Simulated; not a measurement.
# C3H4NO (charge −1): single-point calculation

System: C3H4NO, charge −1.
Method: RKS PBE0-D4/def2-TZVPPD.

The geometry: rigid move from PBE0-D4/def2-TZVPD.

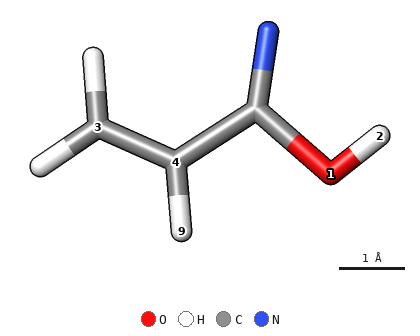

Figure 1. The structure as given in the input (stick view, seen on its broad side; atoms are numbered from 1 in the order of the input). Bond lengths as drawn: C–C 1.33 to 1.49 Å, C–H 1.09 Å, C–N 1.22 Å, C–O 1.55 Å and H–O 0.97 Å.

**Input file**
```yaml
crystal:
  periodic: [false, false, false]
  atoms:
    - {symbol: O, position_ang: [-1.352144, -0.015609, -1.547201]}
    - {symbol: H, position_ang: [-1.763186, -0.821531, -1.883090]}
    - {symbol: C, position_ang: [1.110248, 0.441757, 1.198050]}
    - {symbol: C, position_ang: [0.248926, 0.563771, 0.190991]}
    - {symbol: C, position_ang: [-0.458596, -0.594341, -0.425538]}
    - {symbol: N, position_ang: [-0.408114, -1.789560, -0.166918]}
    - {symbol: H, position_ang: [1.315795, -0.547549, 1.598660]}
    - {symbol: H, position_ang: [1.612555, 1.302577, 1.629474]}
    - {symbol: H, position_ang: [0.038221, 1.552846, -0.215969]}
basis:
  gaussian: {orbitals: "def2-TZVPPD.json"}
total_charge: -1
hamiltonian: {xc: pbe0, dispersion: d4}
output: {orbitals: {seedname: orbitals}}
```

Command:
```bash
dft run in.yaml --threads 4 --pin off --events-out ev --progress --plain --max-ram 9574MiB
```

**Log**
```
Functional definition: PBE0
  name "PBE0"
  cite "Adamo & Barone, J. Chem. Phys. 110, 6158 (1999) doi:10.1063/1.478522"
  cite "Perdew, Burke & Ernzerhof, Phys. Rev. Lett. 77, 3865 (1996) doi:10.1103/PhysRevLett.77.3865"
  parent pbe
  parameter a = 0.25
  parameter kappa = 0.804
  parameter beta = 0.06672455060314922
  exchange = (1 - a)*pbe_x(kappa = kappa, mu = beta*pi^2/3) + a*exact_x
  correlation = pbe_c(beta = beta)
1121 factors; their error is unknown
mean field evaluation 1: about -6700.8567 eV, gradient 5.3e1 eV
mean field evaluation 2: about -6671.4963 eV, gradient 1.1e2 eV
mean field evaluation 4: about -6706.7084 eV, gradient 9.0e0 eV
mean field evaluation 8: about -6706.8785 eV, gradient 1.3e-1 eV
mean field evaluation 16: about -6706.8817 eV, gradient 5.8e-4 eV
mean field -6706.88173141 eV, -246.4733575416 hartree, gradient 1.5e-5 eV, S^2 0.000000; 0 other end points of the search recorded, 0 dependent functions left out
reference -6706.88177041 eV, -246.4733589750 hartree; 19, 19 occupied and 237, 237 virtual orbitals, 1121 factors
Total energy: -6707.03344345 eV, -246.4789328563 hartree
```

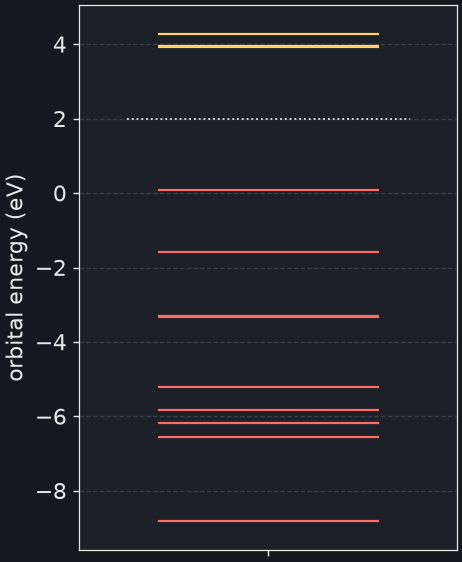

Figure 2. Orbital energies near the frontier; the dotted line parts filled from empty levels, and levels within 0.02 eV of each other stand side by side. Highest filled 0.09 eV, lowest empty 3.92 eV, 3.83 eV apart.

**Key numbers**

- outcome: converged
- total energy: −6707.0334 eV
- mean-field energy: −6706.8818 eV
- dispersion energy: −0.1517 eV
- SCF solution under orbital rotations: stable
- HOMO: 0.09 eV
- LUMO: 3.92 eV
- hardware: 4 threads of Arm Neoverse V1, 23 GiB of memory available, shared host
- wall time: 2.9 s (CPU time 11 s)
- peak memory: 0.53 GiB

**Notes**

The highest filled orbital lies above zero: either the extra electron isn't bound at this level, or the self-interaction error of the functional lifts the level.
